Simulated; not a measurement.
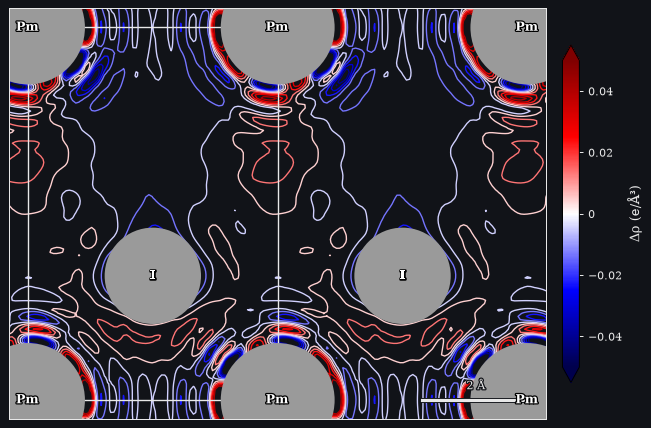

The picture shows: PmI. Deformation density (self-consistent density less superposed neutral spherical atoms): a map on the (110) plane of the conventional cell, with grey discs over the atomic cores. Cores are masked to 1.0 Å (Pm) and 0.9 Å (I).

Space group P-6m2; spin-polarised. Net moment 5.5 μB in the 2-atom cell of the calculation; other magnetic orders weren't tried. The f shell is treated without a Hubbard term, which puts its levels too near the Fermi level and can give the wrong valence. The cell comes from a database of computed structures, not from a measurement.

Computed with DFT PBEsol, scalar-relativistic, plane waves, PAW.

Core electrons are frozen (PAW), so the fields are smoothed inside the atomic spheres.

### Describe the bonding charge.

I–Pm (3.25 Å): Δρ is +0.006 e/Å³ at the midpoint, so little or no bond charge builds up halfway.
Over the whole cell, outside the masked cores, the largest gain lies at the edge of the masked core of Pm, and the largest loss lies there too, in other directions.
The rearranged charge, half the integral of |Δρ|, is about 0.27 e an atom.
Bader charges: Pm +0.87 and I −0.87 e.

The SCF state may not be the lowest one: other magnetic or orbital orders weren't excluded.

The run took 2.4 min on 2 threads of Arm Neoverse N1, on a shared host, peak memory 0.69 GiB.
